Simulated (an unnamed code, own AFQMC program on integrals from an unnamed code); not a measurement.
# CH2Ge (singlet): quantum Monte Carlo beside coupled cluster at distance Ge1–C2 = 1.701 Å, cc-pVDZ, part 2 of 2

unnamed code, Gaussian basis, and an in-house AFQMC program on its integrals; all values are calculated; cc-pVDZ, frozen cores. Earlier steps stand in the parts before.

## Step 14: UHF

in.yaml reads:

```yaml
crystal:
  periodic: [false, false, false]
  atoms:
    - {symbol: Ge, position_ang: [0.000000, -0.042396, 0.251137]}
    - {symbol: C, position_ang: [0.000000, 0.196479, -1.432580]}
    - {symbol: H, position_ang: [0.000000, 0.984283, 1.379496]}
    - {symbol: H, position_ang: [0.000000, -0.270164, -2.407607]}
basis:
  gaussian: {orbitals: cc-pVDZ}
magnetization: {spin_polarized: true, initial_magnetization: 0}
hamiltonian: {xc: hf}
output: {orbitals: {seedname: orbitals}}
```

Command:

```
> dft run in.yaml --threads 1 --pin off --events-out ev --progress --plain --max-ram 1382MiB
```

Output, cut to the lines that bear on the results:

```text
Functional definition: HF
  name "HF"
  cite "Fock, Z. Phys. 61, 126 (1930) doi:10.1007/BF01340294"
  parent pbe
[...]
548 factors; integrals over basis functions are off by at most 1.1e-3 eV
[...]
mean field -57531.30388396 eV, -2114.2364216172 hartree, gradient 1.8e-5 eV, S^2 1.244919; 7 other end points of the search recorded, 0 dependent functions left out
reference -57531.30388396 eV, -2114.2364216172 hartree; 20, 20 occupied and 31, 31 virtual orbitals, 548 factors
Total energy: -57531.30388396 eV, -2114.2364216172 hartree
```

It took 1.9 s on 1 thread of Arm Neoverse V2, shared host.

From the report: ⟨S²⟩ of the determinant 1.245 (pure singlet: 0.00). The determinant is far from a pure spin state, so its energy mixes those of several spin states (harmless only where they are near-degenerate, as at dissociation).

## Step 15: CCSD(T) on UHF

Edit in.yaml of step 14 so:

```diff
@@ -10,3 +10,2 @@
 magnetization: {spin_polarized: true, initial_magnetization: 0}
-hamiltonian: {xc: hf}
-output: {orbitals: {seedname: orbitals}}
+correlation: {method: ccsd_t, electrons: outside_noble_gas, hamiltonian_folder: ham}
```

Launched as before.

Output, cut to the lines that bear on the results:

```text
Functional definition: HF
  name "HF"
  cite "Fock, Z. Phys. 61, 126 (1930) doi:10.1007/BF01340294"
  parent pbe
[...]
548 factors; integrals over basis functions are off by at most 1.1e-3 eV
[...]
mean field -57531.30388396 eV, -2114.2364216172 hartree, gradient 1.8e-6 eV, S^2 1.244919; 12 other end points of the search recorded, 0 dependent functions left out
[...]
15 core orbitals not correlated: weight in the atoms' cores, before any rotation towards them, 0.997 or more for the frozen orbitals, at most 0.002 for the correlated occupied ones
reference -57531.30388396 eV, -2114.2364216172 hartree; 5, 5 occupied and 31, 31 virtual orbitals, 548 factors
second order -4.52996879 eV of doubles, -0.00000000 eV of singles
cycle   1  -6.05558009 eV  change   -3.0e-7 eV  update   3.1e-6
perturbative correction -0.34586555 eV, -0.0127103245 hartree
Total energy: -57537.70532961 eV, -2114.4716704056 hartree
```

It took 12 s on 1 thread of Arm Neoverse V2, shared host.

From the report: ⟨S²⟩ of the determinant 1.245 (pure singlet: 0.00); correlation -6.4014 eV; T1 0.111; largest double amplitude 0.18. The determinant is far from a pure spin state, so its energy mixes those of several spin states (harmless only where they are near-degenerate, as at dissociation).

This run also writes the integrals to the folder ham.

## Step 16: CCSDT(Q) on UHF

Edit in.yaml of step 15 so:

```diff
@@ -10,2 +10,2 @@
 magnetization: {spin_polarized: true, initial_magnetization: 0}
-correlation: {method: ccsd_t, electrons: outside_noble_gas, hamiltonian_folder: ham}
+correlation: {method: ccsdt_q, electrons: outside_noble_gas}
```

Same command.

Output, cut to the lines that bear on the results:

```text
Functional definition: HF
  name "HF"
  cite "Fock, Z. Phys. 61, 126 (1930) doi:10.1007/BF01340294"
  parent pbe
[...]
977 factors; integrals over basis functions are off by at most 1.8e-7 eV
[...]
mean field -57531.30404144 eV, -2114.2364274044 hartree, gradient 1.9e-6 eV, S^2 1.244921; 14 other end points of the search recorded, 0 dependent functions left out
[...]
reference -57531.30404144 eV, -2114.2364274044 hartree; 5, 5 occupied and 31, 31 virtual orbitals, 977 factors
second order -4.52998851 eV of doubles, -0.00000000 eV of singles
cycle   1  -5.10328895 eV  change   -5.7e-1 eV  update   1.1e-1
[...]
cycle  24  -6.55885526 eV  change    6.1e-7 eV  update   4.1e-7
perturbative correction -0.06459899 eV, -0.0023739692 hartree
Total energy: -57537.92749570 eV, -2114.4798348589 hartree
```

It took 33 s on 1 thread of Arm Neoverse V2, shared host; peak memory 0.3 GiB.

From the report: ⟨S²⟩ of the determinant 1.245 (pure singlet: 0.00); correlation -6.6235 eV; T1 0.139; largest double amplitude 0.26. The determinant is far from a pure spin state, so its energy mixes those of several spin states (harmless only where they are near-degenerate, as at dissociation).

## Step 17: Phaseless AFQMC, CISD trial on UHF

It reads the integrals that the CCSD(T) run on this determinant wrote.

Command:

```
> afqmc ham --method phaseless --trial cisd --walkers 70 --populations 1 --least-time 40 --time-step 0.005 --steps-per-block 50 --equilibration-blocks 28 --max-blocks 300 --target-error 0.00038 --factor-cut 1e-05 --start spin_pure --seed 3762 --release-times 0.24,0.51,0.99,1.62,2.4 --release-step 0.03 --release-every 4 --taylor-order 6
```

Output:

```text
orbitals 36  electrons 5 5  factors 289 of 548
reference energy -2114.23642162 Eh
CCSD correlation -0.22253841 Eh in 17 cycles, weight of the determinant in the CISD state 0.6408
energy of the start -2114.387670 Eh
 block  time / (1/Eh)  mean weight  energy / Eh
     1     0.250  1.0009  -2114.418545
     2     0.500  0.9988  -2114.434162
     3     0.750  0.9984  -2114.439008
     4     1.000  1.0006  -2114.450719
     5     1.250  0.9995  -2114.464264
     6     1.500  1.0000  -2114.461550
     7     1.750  0.9994  -2114.460909
     8     2.000  0.9989  -2114.483008
     9     2.250  0.9997  -2114.480828
    10     2.500  1.0010  -2114.472703
    17     4.250  0.9976  -2114.481285
    25     6.250  1.0022  -2114.489472
    33     8.250  0.9987  -2114.489359
    41    10.250  0.9986  -2114.495109
    49    12.250  1.0000  -2114.471940
    57    14.250  1.0018  -2114.484537
    65    16.250  1.0008  -2114.469707
    73    18.250  1.0000  -2114.488578
    81    20.250  0.9994  -2114.474483
    89    22.250  0.9984  -2114.479879
    97    24.250  0.9998  -2114.474453
   105    26.250  1.0006  -2114.500608
   113    28.250  1.0008  -2114.482875
   121    30.250  1.0009  -2114.466545
   129    32.250  0.9994  -2114.464709
   137    34.250  1.0015  -2114.480278
   145    36.250  0.9998  -2114.486846
   153    38.250  0.9986  -2114.467617
   161    40.250  0.9993  -2114.480201
   169    42.250  1.0007  -2114.466656
   177    44.250  0.9991  -2114.471704
   185    46.250  0.9995  -2114.473732
   193    48.250  0.9988  -2114.470006
   201    50.250  1.0012  -2114.491147
   209    52.250  0.9998  -2114.469720
   217    54.250  0.9994  -2114.475775
   225    56.250  1.0009  -2114.477693
   233    58.250  1.0019  -2114.481385
   241    60.250  0.9998  -2114.471520
   249    62.250  1.0004  -2114.478498
   257    64.250  1.0014  -2114.467574
   265    66.250  1.0005  -2114.483877
   273    68.250  0.9984  -2114.471040
   281    70.250  1.0011  -2114.491542
   289    72.250  0.9989  -2114.485032
   297    74.250  0.9997  -2114.477909
   305    76.250  1.0008  -2114.472498
   313    78.250  0.9986  -2114.478187
   321    80.250  1.0000  -2114.461881
blocks merged  error / Eh  count
     1  0.000554  300
     2  0.000681  150
     4  0.000818  75
     8  0.000916  37
    16  0.000960  18
    32  0.001200  9
released: time / (1/Eh)  energy / Eh  error  mean overlap
  0.24  -2114.478277  0.001135  0.9976
  0.51  -2114.478901  0.000961  0.9883
  0.99  -2114.480357  0.001144  0.9819
  1.62  -2114.480185  0.001681  0.9865
  2.40  -2114.478379  0.001513  1.0046
energy -2114.478639 +/- 0.000960 Eh
```

Energy -57537.8950 ± 0.0261 eV. Caveats: constraint bias not in the error; error above the target.

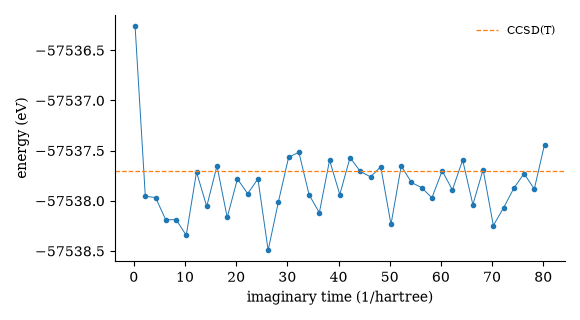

Block energies along the walk.

## Step 18: Phaseless AFQMC, single-determinant trial on UHF

It reads the integrals that the CCSD(T) run on this determinant wrote.

Command:

```
> afqmc ham --method phaseless --trial hf --walkers 140 --populations 1 --least-time 40 --time-step 0.005 --steps-per-block 20 --equilibration-blocks 112 --max-blocks 600 --target-error 0.00114 --factor-cut 1e-05 --start spin_pure --seed 199 --taylor-order 6
```

Output:

```text
orbitals 36  electrons 5 5  factors 289 of 548
reference energy -2114.23642162 Eh
CCSD correlation -0.22253841 Eh in 17 cycles, weight of the determinant in the CISD state 0.6408
energy of the start -2114.258422 Eh
 block  time / (1/Eh)  mean weight  energy / Eh
     1     0.100  1.0009  -2114.304013
     2     0.200  1.0025  -2114.338635
     3     0.300  1.0013  -2114.372577
     4     0.400  1.0014  -2114.385711
     5     0.500  1.0006  -2114.395676
     6     0.600  1.0024  -2114.418037
     7     0.700  0.9988  -2114.427961
     8     0.800  1.0012  -2114.430891
     9     0.900  1.0004  -2114.431129
    10     1.000  0.9999  -2114.452719
    18     1.800  0.9975  -2114.453824
    35     3.500  1.0007  -2114.463167
    52     5.200  1.0018  -2114.461298
    69     6.900  1.0019  -2114.474181
    86     8.600  1.0003  -2114.496667
   103    10.300  0.9999  -2114.474263
   120    12.000  1.0008  -2114.457625
   137    13.700  1.0000  -2114.466189
   154    15.400  0.9999  -2114.465504
   171    17.100  0.9991  -2114.515925
   188    18.800  1.0003  -2114.497740
   205    20.500  0.9990  -2114.458002
   222    22.200  1.0005  -2114.474621
   239    23.900  1.0000  -2114.467598
   256    25.600  0.9994  -2114.465934
   273    27.300  1.0006  -2114.467522
   290    29.000  0.9997  -2114.489199
   307    30.700  1.0000  -2114.479364
   324    32.400  0.9997  -2114.481874
   341    34.100  1.0014  -2114.486039
   358    35.800  1.0000  -2114.472625
   375    37.500  1.0015  -2114.469573
   392    39.200  1.0011  -2114.458589
   409    40.900  0.9995  -2114.464849
   426    42.600  0.9993  -2114.474169
   443    44.300  1.0011  -2114.471221
   460    46.000  1.0001  -2114.497784
   477    47.700  1.0003  -2114.473413
   494    49.400  0.9993  -2114.460893
   511    51.100  1.0021  -2114.448767
   528    52.800  0.9988  -2114.454539
   545    54.500  1.0013  -2114.440704
   562    56.200  1.0005  -2114.477480
   579    57.900  1.0013  -2114.480836
   596    59.600  1.0006  -2114.470278
   613    61.300  0.9999  -2114.490112
   630    63.000  1.0006  -2114.469270
   647    64.700  0.9994  -2114.440177
   664    66.400  1.0003  -2114.499135
   681    68.100  1.0010  -2114.475571
   698    69.800  0.9999  -2114.471472
blocks merged  error / Eh  count
     1  0.000686  600
     2  0.000925  300
     4  0.001222  150
     8  0.001543  75
    16  0.001924  37
    32  0.001854  18
    64  0.001397  9
energy -2114.477386 +/- 0.001924 Eh
```

Energy -57537.8608 ± 0.0523 eV. Caveats: constraint bias not in the error; error above the target.

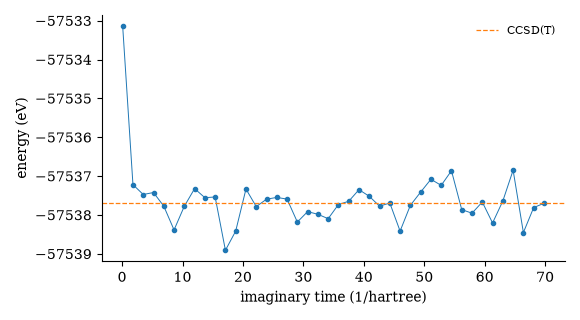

Block energies along the walk.

## Step 19: Free-projection AFQMC, CISD trial on UHF

It reads the integrals that the CCSD(T) run on this determinant wrote.

Command:

```
> afqmc ham --method free --trial cisd --walkers 70 --time-step 0.03 --max-blocks 80 --target-error 0.00038 --factor-cut 1e-05 --seed 4762 --times 0,0.21,0.42,0.81,1.2,1.8,2.4,3 --taylor-order 8
```

Output:

```text
orbitals 36  electrons 5 5  factors 289 of 548
reference energy -2114.23642162 Eh
CCSD correlation -0.22253841 Eh in 17 cycles, weight of the determinant in the CISD state 0.6408
repeat  energy at the last time / Eh  error
    10  -2114.472080  0.004649
    20  -2114.468398  0.002833
    30  -2114.469672  0.002190
    40  -2114.471846  0.001878
    50  -2114.471922  0.001647
    60  -2114.472819  0.001536
    70  -2114.473091  0.001398
    80  -2114.473550  0.001305
time / (1/Eh)  energy / Eh  error  mean overlap
  0.00  -2114.459597  0.000499  1.5628
  0.21  -2114.464382  0.000569  1.5619
  0.42  -2114.467757  0.000673  1.5632
  0.81  -2114.470763  0.000761  1.5819
  1.20  -2114.472745  0.000785  1.5837
  1.80  -2114.474211  0.000991  1.6090
  2.40  -2114.473691  0.001013  1.6434
  3.00  -2114.473550  0.001305  1.6842
energy -2114.473550 +/- 0.001305 Eh
```

Energy -57537.7565 ± 0.0355 eV. The run doesn't count as converged. Caveats: remainder of the start not in the error; start is not spin pure; error above the target.

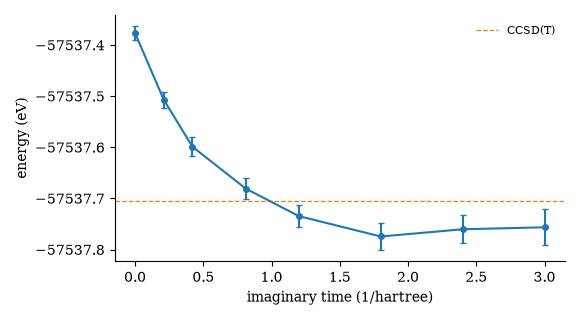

Energy against projection time, with error bars.

## Step 20: Phaseless AFQMC, CISD trial on UHF (settings varied)

It reads the integrals that the CCSD(T) run on this determinant wrote.

Command:

```
> afqmc ham --method phaseless --trial cisd --walkers 10 --populations 1 --least-time 40 --time-step 0.0025 --steps-per-block 50 --equilibration-blocks 48 --max-blocks 320 --target-error 0.00076 --factor-cut 0.0001 --start determinant --seed 1342 --taylor-order 4
```

Output:

```text
orbitals 36  electrons 5 5  factors 236 of 548
reference energy -2114.23642162 Eh
CCSD correlation -0.22253718 Eh in 17 cycles, weight of the determinant in the CISD state 0.6408
energy of the start -2114.458959 Eh
 block  time / (1/Eh)  mean weight  energy / Eh
     1     0.125  1.0012  -2114.456705
     2     0.250  1.0038  -2114.456116
     3     0.375  1.0013  -2114.456489
     4     0.500  0.9998  -2114.455780
     5     0.625  1.0009  -2114.457753
     6     0.750  0.9989  -2114.457004
     7     0.875  0.9997  -2114.456504
     8     1.000  0.9993  -2114.457289
     9     1.125  1.0007  -2114.464484
    10     1.250  1.0011  -2114.460689
    19     2.375  1.0025  -2114.472990
    28     3.500  0.9992  -2114.475042
    37     4.625  1.0015  -2114.477106
    46     5.750  1.0017  -2114.468493
    55     6.875  0.9998  -2114.460573
    64     8.000  1.0014  -2114.487127
    73     9.125  0.9994  -2114.474371
    82    10.250  0.9990  -2114.488867
    91    11.375  0.9987  -2114.511218
   100    12.500  0.9992  -2114.470174
   109    13.625  1.0000  -2114.457552
   118    14.750  1.0024  -2114.464794
   127    15.875  1.0011  -2114.455873
   136    17.000  0.9984  -2114.455937
   145    18.125  1.0010  -2114.457940
   154    19.250  1.0023  -2114.455206
   163    20.375  0.9993  -2114.474303
   172    21.500  1.0007  -2114.464893
   181    22.625  0.9992  -2114.488607
   190    23.750  0.9988  -2114.474301
   199    24.875  0.9990  -2114.511487
   208    26.000  0.9987  -2114.473011
   217    27.125  1.0036  -2114.509298
   226    28.250  1.0008  -2114.435803
   235    29.375  1.0011  -2114.456880
   244    30.500  1.0014  -2114.495936
   253    31.625  0.9989  -2114.445067
   262    32.750  1.0009  -2114.490006
   271    33.875  0.9996  -2114.475184
   280    35.000  1.0034  -2114.487396
   289    36.125  1.0013  -2114.472783
   298    37.250  0.9988  -2114.462298
   307    38.375  0.9985  -2114.474817
   316    39.500  1.0005  -2114.486245
   325    40.625  0.9985  -2114.475142
   334    41.750  0.9981  -2114.491238
   343    42.875  0.9989  -2114.493797
   352    44.000  1.0010  -2114.440183
   361    45.125  1.0008  -2114.457820
blocks merged  error / Eh  count
     1  0.001131  320
     2  0.001487  160
     4  0.001956  80
     8  0.002260  40
    16  0.002417  20
    32  0.002535  10
energy -2114.472937 +/- 0.002417 Eh
```

Energy -57537.7398 ± 0.0658 eV. The run doesn't count as converged. Caveats: constraint bias not in the error; error above the target.

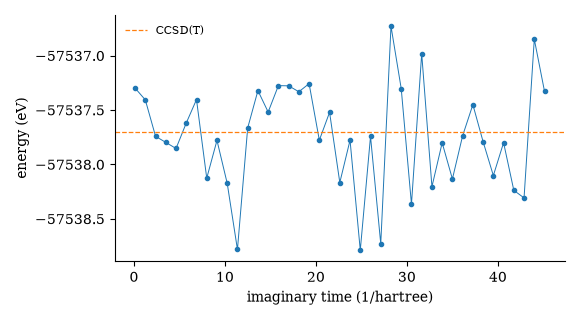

Block energies along the walk.

## Step 21: Phaseless AFQMC, CID trial on UHF (settings varied)

It reads the integrals that the CCSD(T) run on this determinant wrote.

Command:

```
> afqmc ham --method phaseless --trial cid --walkers 40 --populations 1 --least-time 40 --time-step 0.04 --steps-per-block 10 --equilibration-blocks 8 --max-blocks 18 --target-error 0.00076 --factor-cut 1e-05 --start spin_pure --seed 5079 --taylor-order 6
```

Output:

```text
orbitals 36  electrons 5 5  factors 289 of 548
reference energy -2114.23642162 Eh
CCSD correlation -0.22253841 Eh in 17 cycles, weight of the determinant in the CISD state 0.6408
energy of the start -2114.528906 Eh
 block  time / (1/Eh)  mean weight  energy / Eh
     1     0.400  0.9834  -2114.505388
     2     0.800  0.9994  -2114.498247
     3     1.200  0.9843  -2114.493424
     4     1.600  0.9936  -2114.494186
     5     2.000  0.9916  -2114.492866
     6     2.400  0.9872  -2114.494706
     7     2.800  1.0000  -2114.499577
     8     3.200  1.0061  -2114.480524
     9     3.600  0.9965  -2114.497292
    10     4.000  0.9840  -2114.487160
    11     4.400  1.0064  -2114.488341
    12     4.800  1.0018  -2114.479445
    13     5.200  0.9933  -2114.494665
    14     5.600  0.9903  -2114.502102
    15     6.000  0.9814  -2114.488844
    16     6.400  1.0154  -2114.482056
    17     6.800  0.9844  -2114.480708
    18     7.200  1.0115  -2114.473215
    19     7.600  1.0260  -2114.486906
    20     8.000  1.0156  -2114.496074
    21     8.400  1.0187  -2114.485082
    22     8.800  0.9867  -2114.485180
    23     9.200  0.9987  -2114.480988
    24     9.600  0.9916  -2114.480944
    25    10.000  1.0020  -2114.478030
    26    10.400  1.0009  -2114.481756
blocks merged  error / Eh  count
     1  0.001773  18
     2  0.002272  9
energy -2114.486030 +/- 0.001773 Eh
```

Energy -57538.0961 ± 0.0483 eV. The run doesn't count as converged. Caveats: constraint bias not in the error; error not settled; error above the target.

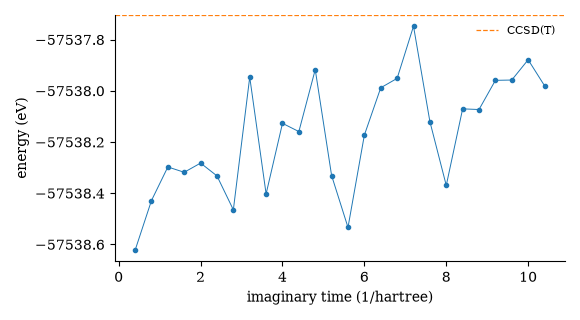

Block energies along the walk.

## Step 22: AFQMC on the ladder

On the RHF determinant, counted from CCSDT(Q) (a yardstick, not exact):

| level | energy (eV) | from CCSDT(Q) (kJ/mol) | statistical error (kJ/mol) |
| --- | --- | --- | --- |
| HF | -57530.3802 | +730.3 |  |
| MP2 | -57536.6965 | +120.8 |  |
| CCSD | -57537.4435 | +48.8 |  |
| CCSD(T) | -57537.8813 | +6.5 |  |
| CCSDT(Q) | -57537.9490 | 0.0 |  |
| Phaseless AFQMC, CISD trial, step 0.005, 70 walkers | -57537.8896 | +5.7 | 2.3 |
| Free-projection AFQMC, CISD trial, step 0.03, 70 walkers | -57537.8698 | +7.6 | 2.7 |

On the UHF determinant, counted from CCSDT(Q) (a yardstick, not exact):

| level | energy (eV) | from CCSDT(Q) (kJ/mol) | statistical error (kJ/mol) |
| --- | --- | --- | --- |
| HF | -57531.3039 | +639.1 |  |
| MP2 | -57535.8339 | +202.0 |  |
| CCSD | -57537.3595 | +54.8 |  |
| CCSD(T) | -57537.7053 | +21.4 |  |
| CCSDT(Q) | -57537.9275 | 0.0 |  |
| Phaseless AFQMC, CISD trial, step 0.005, 70 walkers | -57537.8950 | +3.1 | 2.5 |
| Phaseless AFQMC, single-determinant trial, step 0.005, 140 walkers | -57537.8608 | +6.4 | 5.1 |

The functionals' totals stand on their own zeros and serve differences with other points: PBE -57573.019 eV; r2SCAN -57581.942 eV; PBE0 -57574.318 eV; B3LYP -57584.240 eV; wB97M-V -57579.017 eV; B2PLYP -57570.196 eV.

## Step 23: What came out

What follows sums up all 2 parts.

```
                                                      quantity              value
                                  CCSD(T) on RHF from CCSDT(Q)        +6.5 kJ/mol
              Phaseless AFQMC, CISD trial on RHF from CCSDT(Q)  +5.7 ± 2.3 kJ/mol
        Free-projection AFQMC, CISD trial on RHF from CCSDT(Q)  +7.6 ± 2.7 kJ/mol
                                  CCSD(T) on UHF from CCSDT(Q)       +21.4 kJ/mol
              Phaseless AFQMC, CISD trial on UHF from CCSDT(Q)  +3.1 ± 2.5 kJ/mol
Phaseless AFQMC, single-determinant trial on UHF from CCSDT(Q)  +6.4 ± 5.1 kJ/mol
```

What this shows: On RHF the phaseless walk with the CISD trial lies +5.7 kJ/mol from CCSDT(Q), within three error bars. Free projection has no constraint; at the last time it gives +7.6 ± 2.7 kJ/mol. On UHF the phaseless walk with the CISD trial lies +3.1 kJ/mol from CCSDT(Q), within three error bars. Error bars are statistical and leave out the constraint, the time step and what remains of the start.
